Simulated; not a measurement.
## Run report: CH3NNa, single-point calculation

- system: CH3NNa, multiplicity 2
- method: UKS wB97M-V/def2-TZVPP

The geometry comes from this level: PBE0-D4/def2-TZVP.

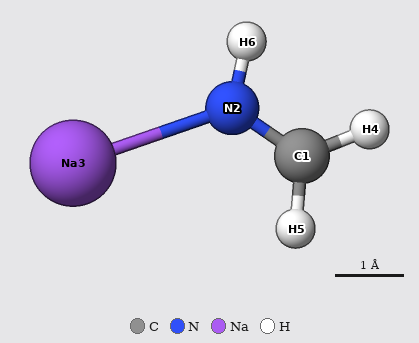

*The structure (ball-and-stick view, seen on its broad side; atoms are numbered from 1 in the order of the input). Sticks mark near contacts.*

**Results in brief**

```csv
quantity,value
outcome,converged
total energy,−6990.3144 eV
⟨S²⟩,0.750
SCF solution under orbital rotations,stable
hardware,"2 threads of Arm Neoverse V1, 95 GiB of memory available, shared host"
wall time,50 s (CPU time 98 s)
peak memory,0.54 GiB
```

**Input**
```yaml
crystal:
  periodic: [false, false, false]
  atoms:
    - {symbol: C, position_ang: [-0.584241, 0.265310, -0.442326]}
    - {symbol: N, position_ang: [0.184776, -0.057843, 0.505287]}
    - {symbol: Na, position_ang: [2.431276, -1.215733, 0.297952]}
    - {symbol: H, position_ang: [-1.546789, 0.765238, -0.307329]}
    - {symbol: H, position_ang: [-0.285209, 0.038913, -1.466583]}
    - {symbol: H, position_ang: [-0.199814, 0.204116, 1.413000]}
basis:
  gaussian: {orbitals: def2-TZVPP}
magnetization: {spin_polarized: true, initial_magnetization: 1}
hamiltonian: {xc: {name: wB97M-V}}
```

Command:
```bash
dft run in.yaml --threads 2 --pin off --events-out ev --progress --plain --max-ram 4352MiB
```

**What the program printed**
```
Functional definition: wB97M-V
  name "wB97M-V"
  cite "Mardirossian & Head-Gordon, J. Chem. Phys. 144, 214110 (2016) doi:10.1063/1.4952647"
  cite "Becke, J. Chem. Phys. 107, 8554 (1997) doi:10.1063/1.475007"
  cite "Vydrov & Van Voorhis, J. Chem. Phys. 133, 244103 (2010) doi:10.1063/1.3521275"
  # Of w^i u^j: cxij and so on, Table III.
  parameter omega = 0.3/bohr
  parameter cx = 0.15
  parameter cx01 = 1.007
  parameter cx10 = 0.259
  parameter css00 = 0.443
  parameter css04 = -1.437
  parameter css10 = -4.535
  parameter css20 = -3.390
  parameter css43 = 4.278
  parameter cos00 = 1.000
  parameter cos10 = 1.358
  parameter cos20 = 2.924
  parameter cos21 = -8.812
  parameter cos60 = -1.390
  parameter cos61 = 9.142
  parameter b = 6.0
  parameter c = 0.01
  gx(w, u) = 1 - cx + cx01*u + cx10*w
  gss(w, u) = css00 + css04*u^4 + css10*w + css20*w^2 + css43*w^4*u^3
  gos(w, u) = cos00 + cos10*w + (cos20 + cos21*u)*w^2 + (cos60 + cos61*u)*w^6
  exchange = spin_sum(e_x_unif_sr(omega)*gx(b97_w, b97_u_x)) + cx*exact_x_sr(omega) + exact_x_lr(omega)
  correlation = spin_sum(e_c_pw_mod_same_spin*gss(b97_w, b97_u_same))
      + integral(e_c_pw_mod_opposite_spin*gos(b97_w_opposite, b97_u_opposite)) + vv10(b, c)
789 factors; their error is unknown
257 factors; integrals over basis functions are off by at most 2.9e-5 eV
mean field evaluation 1: about -6981.5093 eV, gradient 4.0e1 eV
mean field evaluation 2: about -6967.7718 eV, gradient 6.4e1 eV
mean field evaluation 4: about -6988.8009 eV, gradient 2.7e0 eV
mean field evaluation 8: about -6988.9188 eV, gradient 6.5e-1 eV
mean field evaluation 16: about -6988.9750 eV, gradient 1.3e-1 eV
mean field evaluation 32: about -6988.9875 eV, gradient 9.0e-4 eV
mean field -6990.31431098 eV, -256.8893127232 hartree, gradient 5.4e-5 eV, S^2 0.750150; 3 other end points of the search recorded, 0 dependent functions left out
reference -6990.31437082 eV, -256.8893149224 hartree; 14, 13 occupied and 122, 123 virtual orbitals, 789 factors
Total energy: -6990.31437082 eV, -256.8893149224 hartree
```
